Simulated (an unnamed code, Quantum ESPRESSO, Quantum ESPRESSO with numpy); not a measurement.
**Quantum ESPRESSO and the unnamed code on the carriers of CeO2**

Aim: do two plane-wave programs agree on the gap, masses and deformation potentials of CeO2?

Method: DFT PBE, scalar-relativistic, plane waves, SSSP efficiency pseudopotentials, in the first sound run; inputs show where later runs differ, in Quantum ESPRESSO 7.5 and the unnamed code.

Experimental background.

For CeO2, fluorite (bulk CeO2, literature), “Strengths of covalent bonds in LnO2 determined from O K-edge XANES spectra using a Hubbard model” (2023, pmc:10646950) quotes earlier work: band gap (O 2p to Ce 4f charge-transfer optical gap, earlier measurement) 3.23 ± 0.05 eV [Literature optical onset of the O 2p to Ce 4f charge-transfer band].

Most raw output is cut from this account.

## Step 1: Starting point

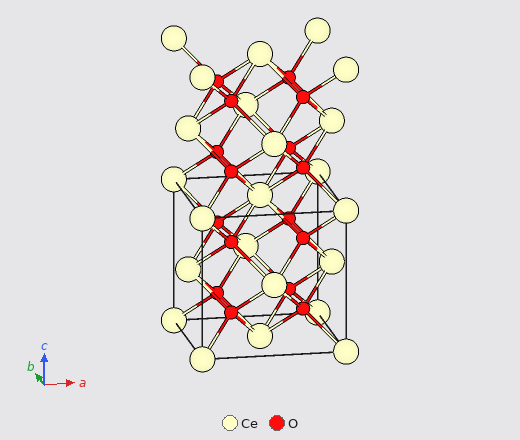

The cell as given, slightly off an axis (cerium light yellow, oxygen red). 1×1×2 cells are drawn. This picture shows the conventional cell, with its axes. Some periodic images of atoms are drawn too.

## Step 2: Ground state, Quantum ESPRESSO

The self-consistent density of the unstrained cell, on which its band runs build.

Contents of scf.in:

```
&CONTROL
  calculation = 'scf'
  prefix      = 'x'
  outdir      = './tmp'
  pseudo_dir  = './pseudo'
  tprnfor     = .true.
  tstress     = .true.
/
&SYSTEM
  ibrav       = 0
  nat         = 3
  ntyp        = 2
  ecutwfc     = 60.0
  ecutrho     = 480.0
  occupations = 'fixed'
  nbnd        = 14
/
&ELECTRONS
  conv_thr         = 1.0d-12
  mixing_beta      = 0.7
  electron_maxstep = 100
/
ATOMIC_SPECIES
 Ce    140.1160  Ce.upf
 O      15.9990  O.upf
CELL_PARAMETERS angstrom
     0.000000000    2.734459419    2.734459419
     2.734459419    0.000000000    2.734459419
     2.734459419    2.734459419    0.000000000
ATOMIC_POSITIONS crystal
 Ce     0.000000000   0.000000000   0.000000000
 O      0.250000000   0.250000000   0.250000000
 O      0.750000000   0.750000000   0.750000000
K_POINTS automatic
 8 8 8 0 0 0
```

The run is started by

```console
OMP_NUM_THREADS=1 mpirun -n 4 pw.x -nk 4 -in scf.in > scf.out
```

Hardware: 4 MPI ranks of Arm Neoverse V1, shared host.

This step gave:

- free energy: -7698.6532 eV
- energy per atom: -2566.2177 eV
- volume per atom: 13.63 Å³
- pressure: -0.02600 GPa
- gap on the ground-state mesh: 1.856 eV

At this level the gap is 1.86 eV on the k-mesh of the self-consistent run, which can miss the band edges.

## Step 3: Bands over the whole zone, Quantum ESPRESSO

A mesh of 18×18×18 points at fixed density shows where the extrema lie and feeds the interpolation.

nscf.in, as its differences from scf.in of step 2:

```diff
@@ -1,3 +1,4 @@
 &CONTROL
-  calculation = 'scf'
+  verbosity = 'high'
+  calculation = 'nscf'
   prefix      = 'x'
@@ -5,6 +6,5 @@
   pseudo_dir  = './pseudo'
-  tprnfor     = .true.
-  tstress     = .true.
 /
 &SYSTEM
+  nbnd = 21
   ibrav       = 0
@@ -15,5 +15,6 @@
   occupations = 'fixed'
-  nbnd        = 14
 /
 &ELECTRONS
+  diago_full_acc = .true.
+  diago_thr_init = 1.0d-9
   conv_thr         = 1.0d-12
@@ -34,2 +35,2 @@
 K_POINTS automatic
- 8 8 8 0 0 0
+ 18 18 18 0 0 0
```

The run is started by

```console
OMP_NUM_THREADS=1 mpirun -n 4 pw.x -nk 4 -in nscf.in > nscf.out
```

This step gave:

```
gap on the band mesh : 1.85 eV
```

## Step 4: Effective masses, Quantum ESPRESSO

The curvature is taken from levels at small steps around each extremum, in 13 directions and at two step lengths.

bands.in, as its differences from nscf.in of step 3:

```diff
@@ -2,3 +2,3 @@
   verbosity = 'high'
-  calculation = 'nscf'
+  calculation = 'bands'
   prefix      = 'x'
@@ -34,3 +34,12 @@
  O      0.750000000   0.750000000   0.750000000
-K_POINTS automatic
- 18 18 18 0 0 0
+K_POINTS crystal
+ 159
+   0.000000000  0.000000000 -0.500000000 1
+   0.000000000  0.017408109 -0.482591891 1
+   0.017408109  0.000000000 -0.482591891 1
+   0.017408109  0.017408109 -0.500000000 1
+   0.012309392  0.012309392 -0.475381216 1
+  -0.012309392  0.012309392 -0.500000000 1
+   0.012309392  0.024618784 -0.487690608 1
+  -0.012309392  0.000000000 -0.487690608 1
+      [... 151 more points cut here ...]
```

The run is started by

```console
OMP_NUM_THREADS=1 mpirun -n 4 pw.x -nk 4 -in bands.in > bands.out
```

Hardware: 4 MPI ranks.

Numbers from this step:

```
gap                             : 1.847 eV
least direct gap at the extrema : 1.932 eV
```

Principal masses from central differences at 0.008 and 0.03 1/Å; none where several bands meet, where no mass tensor could be fitted or where the gap at the point is too small for a parabola; 0.04 and 0.08 1/Å away from Γ, extrapolated to zero step, since the plane-wave count jumps with k. Band extrema:

| band | point | k1 | k2 | k3 | valleys in the zone | degeneracy | E - E_VBM (eV) | direct gap there (eV) | m1 (m_e) | m2 (m_e) | m3 (m_e) | DOS mass of one valley (m_e) | conductivity mass (m_e) | non-parabolicity (1/eV) |
| --- | --- | --- | --- | --- | --- | --- | --- | --- | --- | --- | --- | --- | --- | --- |
| conduction | L | 0 | 0 | -0.5 | 4 | 1 | 1.847 | 2.624 | 1.46 | 11.6 | 11.6 | 5.79 | 3.49 | - |
| conduction | X | 0 | -0.5 | -0.5 | 3 | 1 | 1.886 | 2.458 | 2.68 | 2.68 | 9.75 | 4.13 | 3.54 | - |
| valence | Γ-K 0.71 | 0 | 0.2679 | -0.2679 | 12 | 1 | 0 | 1.932 | 1.1 | 1.43 | 2.09 | 1.48 | 1.43 | - |

Cartesian directions of the cell. Directional masses, by row:

| band | point | branch from the edge | offset from the edge (eV) | m along 100 (m_e) | m along 010 (m_e) | m along 001 (m_e) | m along 110 (m_e) | m along 101 (m_e) | m along 011 (m_e) | m along 111 (m_e) |
| --- | --- | --- | --- | --- | --- | --- | --- | --- | --- | --- |
| conduction | L | 1 | 0 | 3.49 | 3.49 | 3.49 | 2.06 | 11.6 | 11.6 | 6.52 |
| conduction | X | 1 | 0 | 9.8 | 2.68 | 2.68 | 4.2 | 4.2 | 2.69 | 3.54 |
| conduction | X | 2 | 0.0858 | 3.56 | - | - | 10.6 | 11 | - | 47.4 |
| conduction | X | 3 | 0.0858 | 3.56 | 19 | 17.9 | 6.03 | 5.91 | 15.8 | 7.36 |
| valence | Γ-K 0.71 | 1 | 0 | 1.09 | 1.69 | 1.69 | 1.33 | 1.33 | 2.11 | 1.6 |

The refined gap is 1.847 eV, 9 meV under the value on the ground-state mesh, which misses an extremum. Spin–orbit coupling is left out, and with these heavy atoms it can move the edges and change the masses.

## Step 5: Transport from the interpolated bands, Quantum ESPRESSO

The bands are interpolated by star functions and summed on a fine mesh. With rigid bands and one relaxation time τ, the Seebeck coefficient is free of τ and the conductivities scale with it.

This step: DFT PBE, scalar-relativistic, plane waves, SSSP efficiency pseudopotentials (Quantum ESPRESSO with numpy post-processing).

This step gave:

```
hole density-of-states mass at 300 K     : 8.22 m_e, all valleys
electron density-of-states mass at 300 K : 24.8 m_e, all valleys; rough where light
gap used                                 : 1.847 eV
```

Mean of the diagonal. Seebeck coefficient against n-type doping:

| n-type doping (cm^-3) | 300 K (μV/K) | 600 K (μV/K) | 900 K (μV/K) |
| --- | --- | --- | --- |
| 1.0e17 | -1082 | -1176 | 497 |
| 1.0e18 | -884 | -977 | -932 |
| 3.0e18 | -789 | -882 | -919 |
| 1.0e19 | -685 | -779 | -825 |
| 3.0e19 | -591 | -684 | -732 |
| 1.0e20 | -487 | -580 | -628 |
| 3.0e20 | -393 | -486 | -533 |
| 1.0e21 | -292 | -383 | -430 |

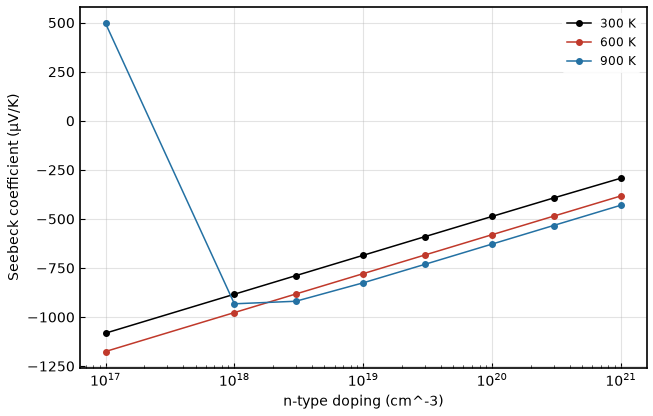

Seebeck coefficient, plotted against n-type doping.

Mean of the diagonal. Seebeck coefficient against p-type doping:

| p-type doping (cm^-3) | 300 K (μV/K) | 600 K (μV/K) | 900 K (μV/K) |
| --- | --- | --- | --- |
| 1.0e17 | 967 | 1057 | 1031 |
| 1.0e18 | 768 | 859 | 906 |
| 3.0e18 | 674 | 764 | 812 |
| 1.0e19 | 570 | 661 | 709 |
| 3.0e19 | 476 | 566 | 614 |
| 1.0e20 | 373 | 463 | 510 |
| 3.0e20 | 281 | 369 | 416 |
| 1.0e21 | 185 | 268 | 314 |

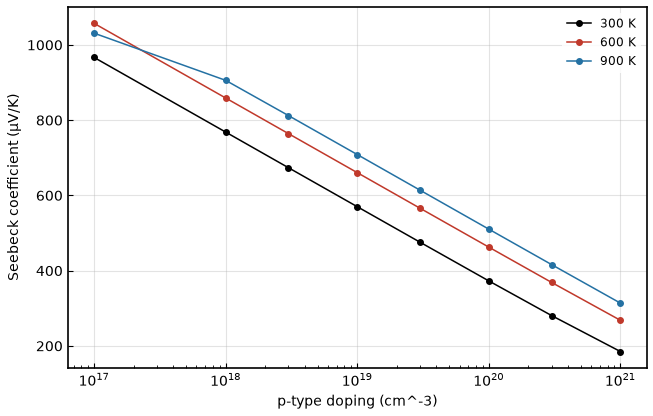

Seebeck coefficient against p-type doping.

Settings: bands on 18×18×18 points, 1247 star functions (5 a point), sums on 108×108×108; no shift of the gap.

## Step 6: Deformation potentials, Quantum ESPRESSO

Levels of different cells share no zero. Differences between bands need none; single edges are taken against the potential at the nuclei and a deep semicore band.

This step gave:

| Item | Value |
| --- | --- |
| bulk modulus | 174.5 GPa |
| conduction volume potential | -2.322 eV, from the electrostatic potential at the nuclei |
| valence volume potential | 0.484 eV, from the electrostatic potential at the nuclei |
| C11 | 330.4 GPa |
| C12 | 95.9 GPa |
| C44 | 49.2 GPa |
| Ξu of the L valleys | -0.762 eV, Herring-Vogt Xi_u of that conduction valley |
| Ξu of the X valleys | 0.849 eV, Herring-Vogt Xi_u of that conduction valley |
| effective acoustic potentials | 2.39 eV, electrons, as the scattering model takes them: the volume part, with a shear part where a uniaxial potential or b and d were obtained; below cubic symmetry the r.m.s. over the strain directions that were run, each counted once |
| volume deformation potential of the gap | -2.805 eV, dE_gap/dlnV |
| pressure coefficient of the gap | 16.1 meV/GPa |

Central differences at +-0.01; hydro per unit volume strain; trig: xy = yz = xz; mean over a degenerate set; potential at the nuclei: smooth potential under a Gaussian of 0.2 Å, mean over atoms; neither reference gives absolute potentials. Deformation, by row:

| strain | band | point | kx (Å⁻¹) | ky (Å⁻¹) | kz (Å⁻¹) | dE/d(strain), from the electrostatic potential at the nuclei (eV) | the same from the deepest semicore band (eV) | lowest branch less the mean (eV) | highest branch less the mean (eV) |
| --- | --- | --- | --- | --- | --- | --- | --- | --- | --- |
| hydro | conduction | L | 0.574 | -0.574 | 0.574 | -2.322 | - | - | - |
| hydro | conduction | X | -1.149 | 0 | 0 | -2.356 | - | - | - |
| hydro | valence | Γ-K 0.71 | 0 | 0.616 | -0.616 | 0.484 | - | - | - |
| zz | conduction | L | 0.574 | -0.574 | 0.574 | -2.318 | - | - | - |
| zz | conduction | X | -1.149 | 0 | 0 | -2.635 | - | - | - |
| zz | conduction | X | 0 | 0 | -1.149 | -1.787 | - | - | - |
| zz | valence | Γ-K 0.71 | 0 | 0.616 | -0.616 | 1.209 | - | - | - |
| zz | valence | Γ-K 0.71 | 0.616 | -0.616 | 0 | -0.974 | - | - | - |
| trig | conduction | L | 0.574 | -0.574 | 0.574 | 0.506 | 0.5 | - | - |
| trig | conduction | L | 0.574 | 0.574 | -0.574 | 0.507 | 0.5 | - | - |
| trig | conduction | L | -0.574 | -0.574 | -0.574 | -1.524 | -1.531 | - | - |
| trig | conduction | X | -1.149 | 0 | 0 | 0.031 | 0.024 | - | - |
| trig | valence | Γ-K 0.71 | 0 | 0.616 | -0.616 | 0.09 | 0.083 | - | - |
| trig | valence | Γ-K 0.71 | -0.616 | 0 | -0.616 | -0.109 | -0.116 | - | - |

One per cent more volume, by uniform scaling, moves the gap of 1.85 eV by -28 meV.

## Step 7: Zone-centre phonons and dielectric response, Quantum ESPRESSO

The response to fields and displacements at Γ gives ε∞, the Born charges and the optical modes.

This step: DFT PBE, scalar-relativistic, plane waves, SSSP efficiency pseudopotentials (Quantum ESPRESSO 7.5).

Contents of ph.in:

```
phonons
&INPUTPH
  prefix = 'x'
  outdir = './tmp'
  fildyn = 'g.dyn'
  tr2_ph = 1.0d-16
  epsil  = .true.
/
0.000000000 0.000000000 0.000000000
```

scf.in is that of step 2.

The run is started by

```console
OMP_NUM_THREADS=1 mpirun -n 4 ph.x -nk 4 -in ph.in > ph.out
```

ε∞:

```
7.97 0.00 0.00
0.00 7.97 0.00
0.00 0.00 7.97
```

Born charge (rows field, columns displacement), before the sum rule (e), principal values of the symmetric part by kind of site:

| atom | atoms with these values | low | middle | high | mean |
| --- | --- | --- | --- | --- | --- |
| Ce1 | 1 | 5.75 | 5.75 | 5.75 | 5.75 |
| O2 | 2 | -2.88 | -2.88 | -2.88 | -2.88 |

In full for O2:

```
-2.88  0.00  0.00
 0.00 -2.88  0.00
 0.00  0.00 -2.88
```

Normalised displacements of the dynamical-matrix file; no sum rule. Modes at Γ, with each element's share of the kinetic energy:

| mode | frequency (cm⁻¹) | symmetry | Ce % | O % |
| --- | --- | --- | --- | --- |
| 1 | 3.6 | T_1u G_15 G_4- I | 81 | 19 |
| 2 | 3.6 | T_1u G_15 G_4- I | 81 | 19 |
| 3 | 3.6 | T_1u G_15 G_4- I | 81 | 19 |
| 4 | 257.2 | T_1u G_15 G_4- I | 19 | 81 |
| 5 | 257.2 | T_1u G_15 G_4- I | 19 | 81 |
| 6 | 257.2 | T_1u G_15 G_4- I | 19 | 81 |
| 7 | 417.2 | T_2g G_25' G_5+ R | 0 | 100 |
| 8 | 417.2 | T_2g G_25' G_5+ R | 0 | 100 |
| 9 | 417.2 | T_2g G_25' G_5+ R | 0 | 100 |

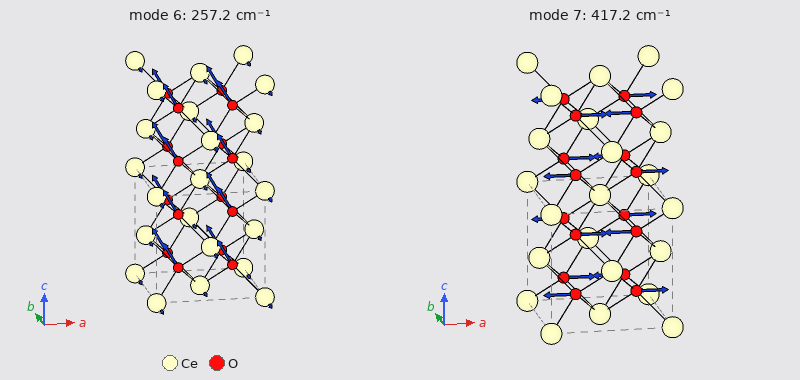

Displacement patterns of modes 6 and 7 at Γ; arrows are exaggerated. 1×1×2 conventional cells are drawn. Some periodic images of atoms are drawn too.

## Step 8: Modes, infrared intensities and the static constant, Quantum ESPRESSO

The dynamical matrix is diagonalised with the sum rule, and the modes' dipoles give the ionic part of the static constant.

Contents of dynmat.in:

```
&INPUT
  fildyn = 'g.dyn'
  asr    = 'simple'
  fileig = 'dynmat.eig'
  lperm  = .true.
/
```

The run is started by

```console
dynmat.x -in dynmat.in > dynmat.out
```

Hardware: 1 thread.

Unit eigenvectors of the mass-weighted matrix after the sum rule; no LO-TO term. The modes at Γ (shares of kinetic energy by element, %):

| mode | frequency (cm⁻¹) | symmetry | Ce % | O % |
| --- | --- | --- | --- | --- |
| 1 | 0.0 | T_1u G_15 G_4- I | 81 | 19 |
| 2 | 0.0 | T_1u G_15 G_4- I | 81 | 19 |
| 3 | 0.0 | T_1u G_15 G_4- I | 81 | 19 |
| 4 | 257.0 | T_1u G_15 G_4- I | 19 | 81 |
| 5 | 257.0 | T_1u G_15 G_4- I | 19 | 81 |
| 6 | 257.0 | T_1u G_15 G_4- I | 19 | 81 |
| 7 | 417.1 | T_2g G_25' G_5+ R | 0 | 100 |
| 8 | 417.1 | T_2g G_25' G_5+ R | 0 | 100 |
| 9 | 417.1 | T_2g G_25' G_5+ R | 0 | 100 |

Each mode apart, no LO-TO term. Infrared lines, with heights relative to the strongest:

| position (cm⁻¹) | lines merged | label | IR intensity, relative |
| --- | --- | --- | --- |
| 257 | 3 | T_1u G_15 G_4- I | 100 |
| 417 | 3 | T_2g G_25' G_5+ R | 0.0 |

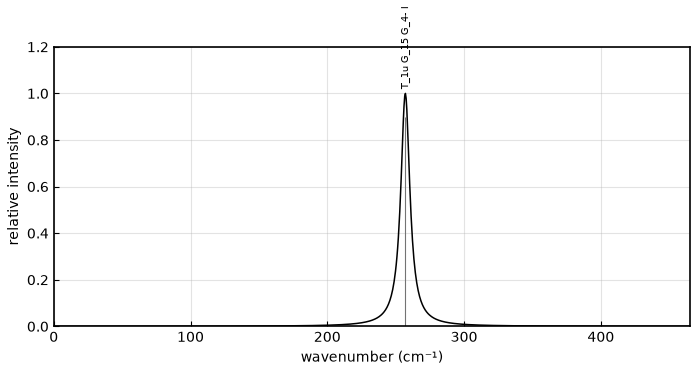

The infrared spectrum, broadened with Lorentzians of width 8 cm⁻¹; bars mark the lines.

ε₀ (ions relaxed, fixed cell):

```
31.10  0.00  0.00
 0.00 31.10  0.00
 0.00  0.00 31.10
```

## Step 9: Bands over the whole zone, the unnamed code

This step: DFT PBE, scalar-relativistic, plane waves, PAW (unnamed code).

Contents of input.yaml:

```yaml
crystal:
  lattice:
    - [0.0, 2.734459419, 2.734459419]
    - [2.734459419, 0.0, 2.734459419]
    - [2.734459419, 2.734459419, 0.0]
  atoms:
    - { symbol: Ce, position: [0.0, 0.0, 0.0] }
    - { symbol: O, position: [0.25, 0.25, 0.25] }
    - { symbol: O, position: [0.75, 0.75, 0.75] }
kpoints:
  mp_grid: { grid: [8, 8, 8] }
  band_path:
    path:
      - [[0.0, 0.0, 0.0], [0.5, 0.0, 0.5], [0.625, 0.25, 0.625]]
      - [[0.375, 0.375, 0.75], [0.0, 0.0, 0.0], [0.5, 0.5, 0.5], [0.5, 0.25, 0.75], [0.5, 0.0, 0.5]]
    npoints: 8
hamiltonian:
  xc: pbe
scf:
  occupations: { method: gaussian, width: 0.01 }
  n_extra_bands: 9
output:
  eigenvalues: true
  boltztrap: { nscf_kmesh: [18, 18, 18] }
checkpoint:
  read: start.run
  write: ck
  compress: false
  write_wavefunctions: false
  write_every: 100000
```

The run is started by

```console
dft run input.yaml --threads 4 --pin off --max-ram 9216MiB --backend cpu --events-out ev --progress --plain --runs-dir out
```

Wall time 1.8 s (4 threads); peak memory 0.33 GiB.

This step gave:

* free energy: -7715.8261 eV
* energy per atom: -2571.9420 eV
* gap on the ground-state mesh: 1.892 eV
* direct gap on the ground-state mesh: 1.992 eV

The electronic bands at the labelled points (eV, zero at the Fermi level of the run; v1 is the highest filled band, c1 the lowest empty one):

| point | v4 | v3 | v2 | v1 | c1 | c2 | c3 | c4 |
| --- | --- | --- | --- | --- | --- | --- | --- | --- |
| Γ | -4.64 | -1.51 | -1.51 | -1.51 | 1.25 | 1.25 | 1.25 | 1.48 |
| X | -2.14 | -1.68 | -1.68 | -1.51 | 0.98 | 1.07 | 1.07 | 1.23 |
| U | -2.28 | -2.22 | -1.65 | -1.24 | 1.02 | 1.11 | 1.14 | 1.23 |
| jump to K | -2.28 | -2.22 | -1.65 | -1.24 | 1.02 | 1.11 | 1.14 | 1.23 |
| Γ | -4.64 | -1.51 | -1.51 | -1.51 | 1.25 | 1.25 | 1.25 | 1.48 |
| L | -2.19 | -2.12 | -1.72 | -1.72 | 0.95 | 1.12 | 1.12 | 1.26 |
| W | -1.98 | -1.98 | -1.62 | -1.56 | 1.01 | 1.12 | 1.12 | 1.35 |
| X | -2.14 | -1.68 | -1.68 | -1.51 | 0.98 | 1.07 | 1.07 | 1.23 |

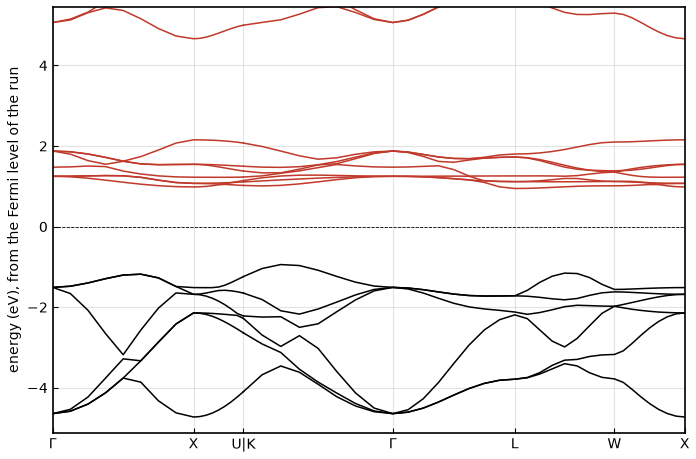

Electronic bands along the path; lines of filled and empty bands in two colours.

On this path the gap is indirect, 1.89 eV, with the valence top between K and Γ and the conduction bottom at L. The least direct gap is 1.96 eV.

## Step 10: Effective masses, the unnamed code

input.yaml, the sections that differ from step 9:

```yaml
kpoints:
  mp_grid: { grid: [8, 8, 8] }
output:
  eigenvalues: true
  eigenstates:
    kpoints:
      - [0.0, 0.0, -0.5]
      - [0.0, 0.003481622, -0.496518378]
      - [0.003481622, 0.0, -0.496518378]
      - [0.003481622, 0.003481622, -0.5]
      - [0.002461878, 0.002461878, -0.495076243]
      - [-0.002461878, 0.002461878, -0.5]
      - [0.002461878, 0.004923757, -0.497538122]
      - [-0.002461878, 0.0, -0.497538122]
      [... 151 more points cut here ...]
# crystal, hamiltonian, scf, checkpoint: as in step 9
```

The job ended after 1.4 s (4 threads; peak memory 0.32 GiB).

This step gave:

```yaml
gap: 1.883 eV
least_direct_gap_at_the_extrema: 1.969 eV
```

Principal masses from central differences at 0.008 and 0.03 1/Å; none where several bands meet, where no mass tensor could be fitted or where the gap at the point is too small for a parabola. Band extrema:

| band | point | k1 | k2 | k3 | valleys in the zone | degeneracy | E - E_VBM (eV) | direct gap there (eV) | m1 (m_e) | m2 (m_e) | m3 (m_e) | DOS mass of one valley (m_e) | conductivity mass (m_e) | non-parabolicity (1/eV) |
| --- | --- | --- | --- | --- | --- | --- | --- | --- | --- | --- | --- | --- | --- | --- |
| conduction | L | 0 | 0 | -0.5 | 4 | 1 | 1.883 | 2.664 | 1.44 | 11.4 | 11.4 | 5.72 | 3.46 | - |
| conduction | X | 0 | -0.5 | -0.5 | 3 | 1 | 1.921 | 2.498 | 2.68 | 2.68 | 9.74 | 4.13 | 3.54 | - |
| valence | Γ-K 0.71 | 0 | 0.2679 | -0.2679 | 12 | 1 | 0 | 1.969 | 1.1 | 1.43 | 2.11 | 1.49 | 1.44 | - |

Cartesian directions of the cell. Directional masses, by row:

| band | point | branch from the edge | offset from the edge (eV) | m along 100 (m_e) | m along 010 (m_e) | m along 001 (m_e) | m along 110 (m_e) | m along 101 (m_e) | m along 011 (m_e) | m along 111 (m_e) |
| --- | --- | --- | --- | --- | --- | --- | --- | --- | --- | --- |
| conduction | L | 1 | 0 | 3.46 | 3.46 | 3.46 | 2.04 | 11.4 | 11.4 | 6.45 |
| conduction | X | 1 | 0 | 9.67 | 2.68 | 2.68 | 4.21 | 4.21 | 2.68 | 3.54 |
| conduction | X | 2 | 0.0888 | 3.59 | - | - | 11.5 | 11.5 | - | - |
| conduction | X | 3 | 0.0888 | 3.59 | 18.6 | 18.6 | 6.02 | 6.02 | 15.6 | 7.33 |
| valence | Γ-K 0.71 | 1 | 0 | 1.1 | 1.7 | 1.7 | 1.34 | 1.34 | 2.11 | 1.61 |

The refined gap is 1.883 eV, 9 meV under the value on the ground-state mesh, which misses an extremum. Spin–orbit coupling is left out, and with these heavy atoms it can move the edges and change the masses.

(Continued in part 2 of 2.)

[Launcher and loader lines and one remark on files are left out of these logs.]

[Logs are printed without paths, hosts, clocks, repeated set-up lines and the standing remarks that a program may print on its own settings, such as how far it seeks lower states.]

[Hosts, paths, dates, database ids (printed as entryN), source tags and the programs' standing remarks are cut or masked in the printed files.]
